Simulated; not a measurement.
# Run report: CH9BOSi, geometry relaxation

- system: CH9BOSi
- method: RKS PBE0-D4/def2-TZVP

The geometry is a transition state displaced along its imaginary mode. The reaction was set up to form B1–Si7 and O2–H6 and to break B1–O2 and H6–Si7 (atoms counted from 1 in the order of the input); sticks are drawn by distance alone. Figures and captions count atoms from 1; the log counts them from 0 in places.

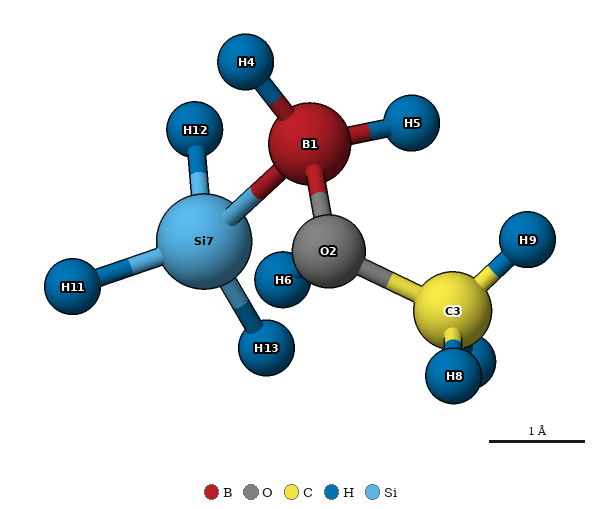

Figure 1. The input geometry (ball-and-stick view, seen at a tilt; atoms are numbered from 1 in the order of the input). Bond lengths as drawn: B–H 1.19 Å, B–O 1.68 Å, B–Si 2.06 Å, C–H 1.09 Å, C–O 1.45 Å, H–O 0.86 Å and H–Si 1.48 to 1.50 Å.

## The input
```yaml
crystal:
  periodic: [false, false, false]
  atoms:
    - {symbol: B, position_ang: [-0.870302, -0.219713, 0.545795]}
    - {symbol: O, position_ang: [0.571582, 0.550630, 0.940731]}
    - {symbol: C, position_ang: [0.803271, 1.802330, 0.253481]}
    - {symbol: H, position_ang: [-1.259630, -0.705831, 1.561622]}
    - {symbol: H, position_ang: [-1.533048, 0.544386, -0.089389]}
    - {symbol: H, position_ang: [0.695666, -0.129442, 0.435502]}
    - {symbol: Si, position_ang: [-0.259770, -1.727000, -0.724261]}
    - {symbol: H, position_ang: [1.747069, 2.209423, 0.613508]}
    - {symbol: H, position_ang: [-0.003907, 2.512775, 0.454378]}
    - {symbol: H, position_ang: [0.851440, 1.606470, -0.812790]}
    - {symbol: H, position_ang: [0.645312, -2.817409, -0.230748]}
    - {symbol: H, position_ang: [-1.631369, -2.271828, -0.858868]}
    - {symbol: H, position_ang: [0.243684, -1.354792, -2.088960]}
basis:
  gaussian: {orbitals: def2-TZVP}
hamiltonian: {xc: pbe0, dispersion: d4}
relax: {f_tol: 0.005, max_steps: 200}
```

Run on 4 threads of Arm Neoverse V1, 23 GiB of memory available, shared host.

Launch command:
```bash
dft run in.yaml --threads 4 --pin off --events-out ev --progress --plain --max-ram 9574MiB
```

## What the program printed
```
Functional definition: PBE0
  name "PBE0"
  cite "Adamo & Barone, J. Chem. Phys. 110, 6158 (1999) doi:10.1063/1.478522"
  cite "Perdew, Burke & Ernzerhof, Phys. Rev. Lett. 77, 3865 (1996) doi:10.1103/PhysRevLett.77.3865"
  parent pbe
  parameter a = 0.25
  parameter kappa = 0.804
  parameter beta = 0.06672455060314922
  exchange = (1 - a)*pbe_x(kappa = kappa, mu = beta*pi^2/3) + a*exact_x
  correlation = pbe_c(beta = beta)
1164 factors; their error is unknown
mean field evaluation 1: about -11771.9313 eV, gradient 4.4e1 eV
mean field evaluation 2: about -11771.3703 eV, gradient 4.8e1 eV
mean field evaluation 4: about -11776.1420 eV, gradient 2.6e0 eV
mean field evaluation 8: about -11776.1831 eV, gradient 3.7e-2 eV
mean field evaluation 16: about -11776.1831 eV, gradient 2.5e-5 eV
mean field -11776.18309351 eV, -432.7667465030 hartree, gradient 2.5e-5 eV, S^2 0.000000; 0 other end points of the search recorded, 0 dependent functions left out
the calculation of the forces begins
reference -11776.18312921 eV, -432.7667478147 hartree; 21, 21 occupied and 163, 163 virtual orbitals, 1164 factors
relax step   1: F+E_penalty+E_count = -11776.37171710 eV  Δ(F+E_penalty+E_count) = +0.000e0 eV  max|allowed force component| = 7.688e0 eV/Å  Δτ_max = 0.0000 Å  (27 SCF iters, accepted)
these checks for a lower state are left out or cut short: starts, cluster_reference, orbital_swaps, neighbouring_geometries, increment
1164 factors; their error is unknown
mean field -11776.93501609 eV, -432.7943791481 hartree, gradient 1.2e-5 eV, S^2 0.000000; 0 other end points of the search recorded, 0 dependent functions left out
[... from here on the field's lines of each further geometry are left out, up to the last ...]
relax step   2: F+E_penalty+E_count = -11777.12215079 eV  Δ(F+E_penalty+E_count) = -7.504e-1 eV  max|allowed force component| = 1.424e0 eV/Å  Δτ_max = 0.1963 Å  (30 SCF iters, accepted)
relax step   3: F+E_penalty+E_count = -11777.29243138 eV  Δ(F+E_penalty+E_count) = -1.703e-1 eV  max|allowed force component| = 1.802e0 eV/Å  Δτ_max = 0.1748 Å  (29 SCF iters, accepted)
relax step   4: F+E_penalty+E_count = -11777.40555495 eV  Δ(F+E_penalty+E_count) = -1.131e-1 eV  max|allowed force component| = 2.146e0 eV/Å  Δτ_max = 0.1941 Å  (29 SCF iters, accepted)
relax step   5: F+E_penalty+E_count = -11777.40846778 eV  Δ(F+E_penalty+E_count) = -2.913e-3 eV  max|allowed force component| = 2.008e0 eV/Å  Δτ_max = 0.1964 Å  (29 SCF iters, accepted)
relax step   6: F+E_penalty+E_count = -11777.59063422 eV  Δ(F+E_penalty+E_count) = -1.822e-1 eV  max|allowed force component| = 3.218e-1 eV/Å  Δτ_max = 0.2000 Å  (29 SCF iters, accepted)
relax step   7: F+E_penalty+E_count = -11777.60778959 eV  Δ(F+E_penalty+E_count) = -1.716e-2 eV  max|allowed force component| = 1.552e-1 eV/Å  Δτ_max = 0.0825 Å  (29 SCF iters, accepted)
relax step   8: F+E_penalty+E_count = -11777.62210008 eV  Δ(F+E_penalty+E_count) = -1.431e-2 eV  max|allowed force component| = 1.321e-1 eV/Å  Δτ_max = 0.1295 Å  (29 SCF iters, accepted)
relax step   9: F+E_penalty+E_count = -11777.62647322 eV  Δ(F+E_penalty+E_count) = -4.373e-3 eV  max|allowed force component| = 4.191e-1 eV/Å  Δτ_max = 0.1884 Å  (29 SCF iters, accepted)
relax step  10: F+E_penalty+E_count = -11777.63540115 eV  Δ(F+E_penalty+E_count) = -8.928e-3 eV  max|allowed force component| = 1.259e-1 eV/Å  Δτ_max = 0.0286 Å  (29 SCF iters, accepted)
relax step  11: F+E_penalty+E_count = -11777.63865647 eV  Δ(F+E_penalty+E_count) = -3.255e-3 eV  max|allowed force component| = 1.121e-1 eV/Å  Δτ_max = 0.0793 Å  (28 SCF iters, accepted)
relax step  12: F+E_penalty+E_count = -11777.63935815 eV  Δ(F+E_penalty+E_count) = -7.017e-4 eV  max|allowed force component| = 1.022e-1 eV/Å  Δτ_max = 0.0469 Å  (29 SCF iters, accepted)
relax step  13: F+E_penalty+E_count = -11777.63954324 eV  Δ(F+E_penalty+E_count) = -1.851e-4 eV  max|allowed force component| = 1.623e-1 eV/Å  Δτ_max = 0.1639 Å  (28 SCF iters, accepted)
relax step  14: F+E_penalty+E_count = -11777.64224272 eV  Δ(F+E_penalty+E_count) = -2.699e-3 eV  max|allowed force component| = 8.183e-2 eV/Å  Δτ_max = 0.0356 Å  (30 SCF iters, accepted)
relax step  15: F+E_penalty+E_count = -11777.64292961 eV  Δ(F+E_penalty+E_count) = -6.869e-4 eV  max|allowed force component| = 2.787e-2 eV/Å  Δτ_max = 0.0278 Å  (29 SCF iters, accepted)
relax step  16: F+E_penalty+E_count = -11777.64312122 eV  Δ(F+E_penalty+E_count) = -1.916e-4 eV  max|allowed force component| = 1.374e-2 eV/Å  Δτ_max = 0.0182 Å  (29 SCF iters, accepted)
relax step  17: F+E_penalty+E_count = -11777.64324871 eV  Δ(F+E_penalty+E_count) = -1.275e-4 eV  max|allowed force component| = 1.355e-2 eV/Å  Δτ_max = 0.0282 Å  (29 SCF iters, accepted)
relax step  18: F+E_penalty+E_count = -11777.64329941 eV  Δ(F+E_penalty+E_count) = -5.070e-5 eV  max|allowed force component| = 9.677e-3 eV/Å  Δτ_max = 0.0154 Å  (30 SCF iters, accepted)
relax step  19: F+E_penalty+E_count = -11777.64331540 eV  Δ(F+E_penalty+E_count) = -1.599e-5 eV  max|allowed force component| = 5.366e-3 eV/Å  Δτ_max = 0.0094 Å  (31 SCF iters, accepted)
the calculation of the forces begins
reference -11777.44683879 eV, -432.8131882853 hartree; 21, 21 occupied and 163, 163 virtual orbitals, 1164 factors
relax step  20: F+E_penalty+E_count = -11777.64332099 eV  Δ(F+E_penalty+E_count) = -5.585e-6 eV  max|allowed force component| = 2.555e-3 eV/Å  Δτ_max = 0.0014 Å  (30 SCF iters, accepted)
1164 factors; their error is unknown
mean field evaluation 160: about -11777.4055 eV, gradient 2.5e0 eV
```

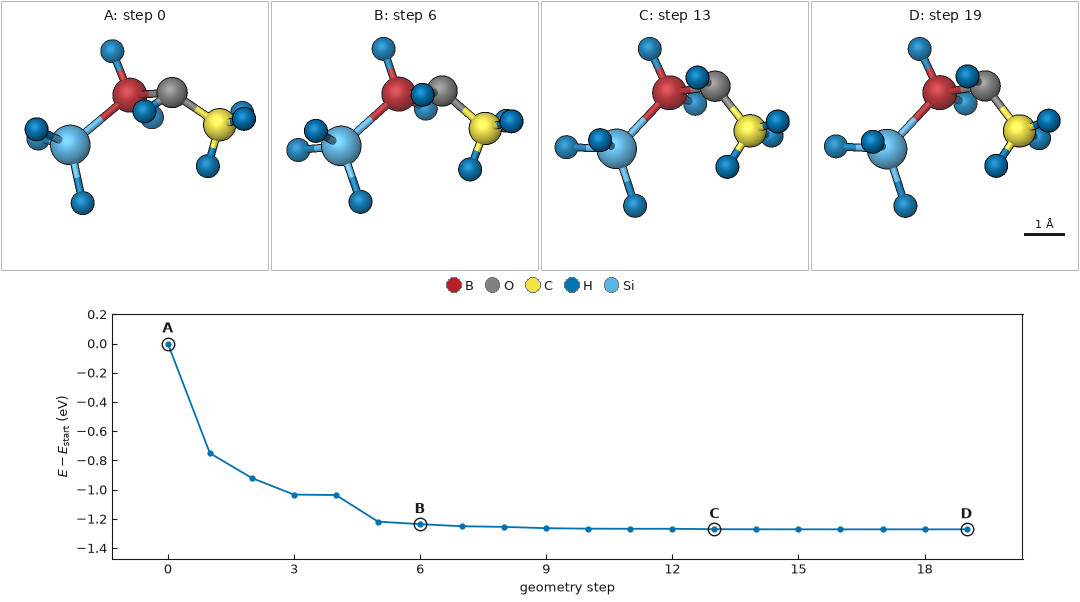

Figure 2. Frames of the relaxation (ball-and-stick view, seen at a tilt) above the curves, on which the letters mark them (the first geometry is step 0 here and step 1 in the log).

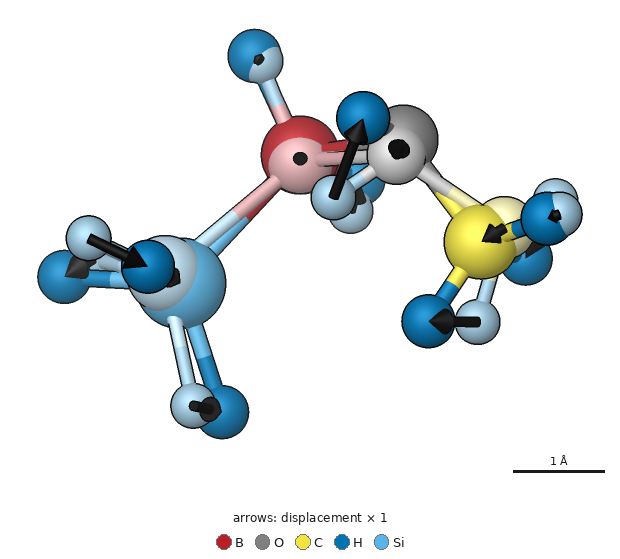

Figure 3. Start (faint) and end (solid) with the displacements as black arrows, at true length (ball-and-stick view, seen at a tilt). The two geometries are laid on each other by the best rigid fit. Over 19 geometry steps the energy falls by 1.272 eV. Largest force component: 7.7 eV/Å at the start, 0.0026 eV/Å at the end. H6 moves most after the best rigid fit: 1.01 Å. By element the largest moves are H 1.01 Å, O 0.32 Å, C 0.31 Å, Si 0.29 Å, B 0.14 Å. Distances before and after: O2–H6 0.856 → 0.965 Å, B1–O2 1.682 → 1.637 Å, B1–Si7 2.063 → 2.029 Å, B1–H4 1.192 → 1.207 Å. Among the angles that change: B1–O2–H6 67.8° → 108.2°, B1–Si7–H12 92.9° → 112.3°, B1–Si7–H11 120.5° → 110.7°. (Atoms are counted from 1 in the order of the input.)

```
mean field -11777.44680342 eV, -432.8131869857 hartree, gradient 1.8e-5 eV, S^2 0.000000; 1 other end points of the search recorded, 0 dependent functions left out
the calculation of the forces begins
reference -11777.44683879 eV, -432.8131882853 hartree; 21, 21 occupied and 163, 163 virtual orbitals, 1164 factors
Total energy: -11777.64335635 eV, -432.8204101725 hartree
Atom 0 at    -0.978606    -0.207061     0.619670 Å, force     0.002555     0.000150    -0.000830 eV/Å
Atom 1 at     0.342040     0.650761     1.066364 Å, force     0.000377     0.000846     0.000662 eV/Å
Atom 2 at     0.882806     1.543048     0.079765 Å, force    -0.001269    -0.001028     0.000451 eV/Å
Atom 3 at    -1.269836    -0.786546     1.637473 Å, force     0.000159    -0.000258     0.000661 eV/Å
Atom 4 at    -1.769591     0.644065     0.299582 Å, force    -0.000743    -0.000202    -0.000240 eV/Å
Atom 5 at     1.019635     0.030423     1.360364 Å, force    -0.000008     0.000418     0.000277 eV/Å
Atom 6 at    -0.439517    -1.499510    -0.847923 Å, force    -0.002262    -0.000752    -0.000624 eV/Å
Atom 7 at     1.724829     2.079624     0.515590 Å, force     0.000623    -0.000270     0.000952 eV/Å
Atom 8 at     0.080351     2.231998    -0.169695 Å, force    -0.000494     0.001039    -0.000414 eV/Å
Atom 9 at     1.184081     0.989501    -0.811244 Å, force     0.000521    -0.000240    -0.000856 eV/Å
Atom 10 at     0.872605    -2.161234    -0.518378 Å, force     0.000418     0.000752     0.000270 eV/Å
Atom 11 at    -1.428489    -2.601941    -1.022181 Å, force    -0.000712    -0.000556    -0.000000 eV/Å
Atom 12 at    -0.220308    -0.913130    -2.209386 Å, force     0.000835     0.000100    -0.000308 eV/Å
Dipole moment:     0.765824     0.624996     0.214130 e Å
```

## Trajectory as extended XYZ (Å, eV, eV/Å), 8 of the 20 frames kept, from step=1 to step=20
```
13
Properties=species:S:1:pos:R:3:forces:R:3 step=1 energy=-11776.37172
B    -0.8703   -0.2197    0.5458   -0.3975  -0.3472  -0.1469
O     0.5716    0.5506    0.9407   -1.9927   7.6881   5.3930
C     0.8033    1.8023    0.2535    0.1076  -0.2704   0.1118
H    -1.2596   -0.7058    1.5616   -0.2208   0.1081   0.1130
H    -1.5330    0.5444   -0.0894   -0.1804   0.1576   0.1249
H     0.6957   -0.1294    0.4355    3.3120  -6.5680  -5.2648
Si   -0.2598   -1.7270   -0.7243   -0.4950  -0.2207  -0.1214
H     1.7471    2.2094    0.6135    0.0249  -0.0555  -0.0201
H    -0.0039    2.5128    0.4544    0.0086  -0.3877   0.1396
H     0.8514    1.6065   -0.8128    0.0146   0.0674  -0.2207
H     0.6453   -2.8174   -0.2307   -0.0640   0.1395   0.0264
H    -1.6314   -2.2718   -0.8589   -0.0895  -0.3325  -0.2499
H     0.2437   -1.3548   -2.0890   -0.0277   0.0214   0.1151
13
Properties=species:S:1:pos:R:3:forces:R:3 step=4 energy=-11777.40555
B    -0.8588   -0.2328    0.5278    0.3994  -0.2300   0.0330
O     0.5760    0.5947    0.9595    0.9230  -2.1462  -1.2411
C     0.7966    1.8154    0.2383    0.0408   0.1117  -0.0269
H    -1.2828   -0.6293    1.5717   -0.0197  -0.0309   0.1827
H    -1.5312    0.5879    0.0003   -0.2328   0.3845  -0.1587
H     1.1965   -0.1275    0.5914   -1.0728   1.8052   1.0827
Si   -0.4154   -1.7611   -0.7559   -0.1412   0.1641   0.1184
H     1.6644    2.3199    0.6670   -0.0254  -0.0261  -0.0357
H    -0.1015    2.4162    0.3706    0.0701  -0.0226   0.0283
H     0.9468    1.6195   -0.8257   -0.0465  -0.0027   0.0358
H     0.5465   -2.7815   -0.2299    0.0344  -0.0073   0.0237
H    -1.6959   -2.4759   -1.0400    0.0627  -0.0104  -0.0202
H     0.1589   -1.3455   -2.0752    0.0079   0.0108  -0.0221
13
Properties=species:S:1:pos:R:3:forces:R:3 step=6 energy=-11777.59063
B    -0.9051   -0.2424    0.5623   -0.0572   0.3218   0.0580
O     0.5056    0.5633    0.9431   -0.1346  -0.1568  -0.0790
C     0.8038    1.7261    0.1596   -0.0841   0.1641  -0.2394
H    -1.2752   -0.6718    1.6219   -0.0219   0.0070   0.0459
H    -1.6069    0.6276    0.0988    0.0422  -0.0330   0.1155
H     1.2236   -0.0742    0.8640    0.0868  -0.0138   0.1084
Si   -0.4498   -1.6708   -0.7639    0.1697  -0.2811  -0.2264
H     1.7079    2.2017    0.5518   -0.0829  -0.1267  -0.0688
H    -0.0526    2.3895    0.2887    0.1415  -0.0665  -0.0688
H     0.9138    1.4601   -0.9034   -0.0298   0.0860   0.3205
H     0.5934   -2.6187   -0.2354    0.0244   0.0469  -0.0177
H    -1.6051   -2.5378   -1.1429   -0.0086   0.0853   0.0118
H     0.1466   -1.1527   -2.0447   -0.0455  -0.0333   0.0399
13
Properties=species:S:1:pos:R:3:forces:R:3 step=9 energy=-11777.62647
B    -0.9415   -0.2196    0.6129    0.0439  -0.1854  -0.0127
O     0.3928    0.6213    1.0379    0.4191  -0.0614  -0.0706
C     0.8179    1.6246    0.0823   -0.0270  -0.2065   0.1090
H    -1.2741   -0.7610    1.6413    0.0338   0.0255  -0.0380
H    -1.7039    0.6378    0.2512   -0.0343   0.0278  -0.0333
H     1.1161   -0.0029    1.2389   -0.3995   0.4107  -0.1885
Si   -0.4104   -1.5746   -0.8146   -0.0296   0.0428   0.0425
H     1.7606    2.0533    0.4202   -0.0078  -0.0050   0.0351
H     0.0355    2.3841    0.0755    0.0774  -0.1404   0.0032
H     0.9240    1.1785   -0.9116   -0.0509   0.0324   0.1251
H     0.7490   -2.4269   -0.3659   -0.0401   0.0441  -0.0084
H    -1.5195   -2.5183   -1.1470    0.0317   0.0272   0.0160
H     0.0535   -0.9965   -2.1211   -0.0168  -0.0118   0.0207
13
Properties=species:S:1:pos:R:3:forces:R:3 step=12 energy=-11777.63936
B    -0.9609   -0.2265    0.6151    0.0365   0.0526  -0.0689
O     0.3670    0.6400    1.0368    0.0464  -0.0077   0.0757
C     0.8517    1.5998    0.0822   -0.0656  -0.1022   0.0350
H    -1.2628   -0.7802    1.6432    0.0164   0.0119   0.0098
H    -1.7424    0.6232    0.2687   -0.0143  -0.0063   0.0005
H     1.0692    0.0233    1.2761   -0.0098   0.0149  -0.0048
Si   -0.4239   -1.5488   -0.8261   -0.0130   0.0031   0.0014
H     1.7568    2.0609    0.4737    0.0129   0.0028   0.0191
H     0.0633    2.3380   -0.0217   -0.0351   0.0411  -0.0148
H     1.0342    1.1150   -0.8765    0.0247  -0.0084  -0.0523
H     0.7971   -2.3286   -0.4203    0.0029   0.0016  -0.0034
H    -1.4936   -2.5524   -1.0945    0.0016  -0.0062   0.0026
H    -0.0556   -0.9636   -2.1567   -0.0038   0.0027   0.0000
13
Properties=species:S:1:pos:R:3:forces:R:3 step=15 energy=-11777.64293
B    -0.9701   -0.2090    0.6163   -0.0135  -0.0266  -0.0279
O     0.3492    0.6471    1.0606    0.0147   0.0178   0.0149
C     0.8713    1.5596    0.0825   -0.0065   0.0041  -0.0235
H    -1.2682   -0.7855    1.6335    0.0013   0.0058   0.0111
H    -1.7601    0.6393    0.2864    0.0035   0.0063   0.0058
H     1.0348    0.0266    1.3345    0.0007  -0.0072   0.0059
Si   -0.4326   -1.5135   -0.8419   -0.0005   0.0026   0.0087
H     1.7380    2.0687    0.5025   -0.0003  -0.0055   0.0077
H     0.0739    2.2702   -0.1179    0.0004  -0.0052  -0.0006
H     1.1298    1.0268   -0.8345    0.0025   0.0059   0.0059
H     0.8535   -2.2121   -0.4868   -0.0044   0.0048  -0.0045
H    -1.4497   -2.5864   -1.0373    0.0012  -0.0023  -0.0012
H    -0.1698   -0.9317   -2.1978    0.0008  -0.0006  -0.0023
13
Properties=species:S:1:pos:R:3:forces:R:3 step=17 energy=-11777.64325
B    -0.9748   -0.2079    0.6167   -0.0087  -0.0016   0.0030
O     0.3463    0.6484    1.0628   -0.0068  -0.0049   0.0019
C     0.8790    1.5513    0.0818    0.0099   0.0073  -0.0055
H    -1.2689   -0.7849    1.6353    0.0021   0.0006  -0.0028
H    -1.7644    0.6439    0.2945    0.0017  -0.0015  -0.0014
H     1.0266    0.0271    1.3488    0.0022   0.0044  -0.0035
Si   -0.4388   -1.5066   -0.8465    0.0023  -0.0031  -0.0008
H     1.7277    2.0792    0.5164   -0.0094  -0.0019  -0.0099
H     0.0760    2.2465   -0.1500    0.0131  -0.0111   0.0034
H     1.1694    1.0085   -0.8199   -0.0056   0.0052   0.0135
H     0.8641   -2.1816   -0.5068   -0.0025   0.0024  -0.0016
H    -1.4384   -2.5991   -1.0256    0.0030   0.0045   0.0005
H    -0.2037   -0.9248   -2.2076   -0.0013  -0.0002   0.0033
13
Properties=species:S:1:pos:R:3:forces:R:3 step=20 energy=-11777.64332
B    -0.9786   -0.2071    0.6197    0.0026   0.0001  -0.0008
O     0.3420    0.6508    1.0664    0.0004   0.0008   0.0007
C     0.8828    1.5430    0.0798   -0.0013  -0.0010   0.0005
H    -1.2698   -0.7865    1.6375    0.0002  -0.0003   0.0007
H    -1.7696    0.6441    0.2996   -0.0007  -0.0002  -0.0002
H     1.0196    0.0304    1.3604    0.0000   0.0004   0.0003
Si   -0.4395   -1.4995   -0.8479   -0.0023  -0.0008  -0.0006
H     1.7248    2.0796    0.5156    0.0006  -0.0003   0.0010
H     0.0804    2.2320   -0.1697   -0.0005   0.0010  -0.0004
H     1.1841    0.9895   -0.8112    0.0005  -0.0002  -0.0009
H     0.8726   -2.1612   -0.5184    0.0004   0.0008   0.0003
H    -1.4285   -2.6019   -1.0222   -0.0007  -0.0006   0.0000
H    -0.2203   -0.9131   -2.2094    0.0008   0.0001  -0.0003
```

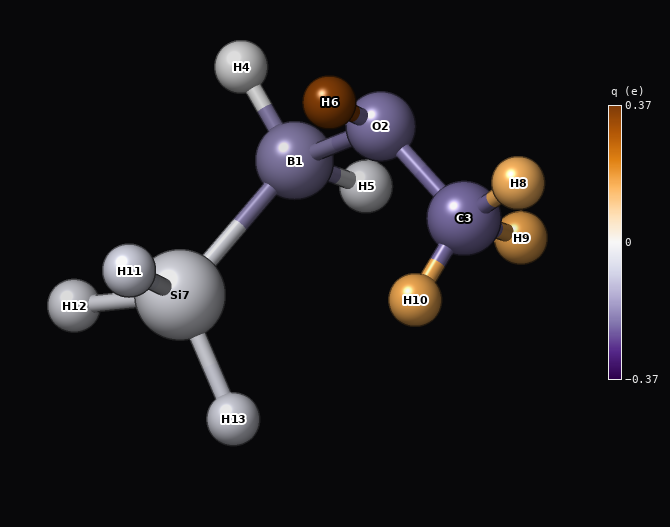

Figure 4. Mulliken charges, as the colour of each atom (ball-and-stick view, seen at an oblique angle; atoms are numbered from 1 in the order of the input). By element: B −0.19, O −0.21, C −0.22, H −0.06 to +0.35 and Si −0.04 e.

## Results in brief

```tsv
quantity	value
outcome	converged
total energy	−11777.6434 eV
mean-field energy	−11777.4468 eV
dispersion energy	−0.1965 eV
SCF solution under orbital rotations	stable
largest force (length of the vector) at the end	0.003 eV/Å
dipole moment	4.86 D
wall time	57 s (CPU time 3.5 min)
peak memory	0.43 GiB
```
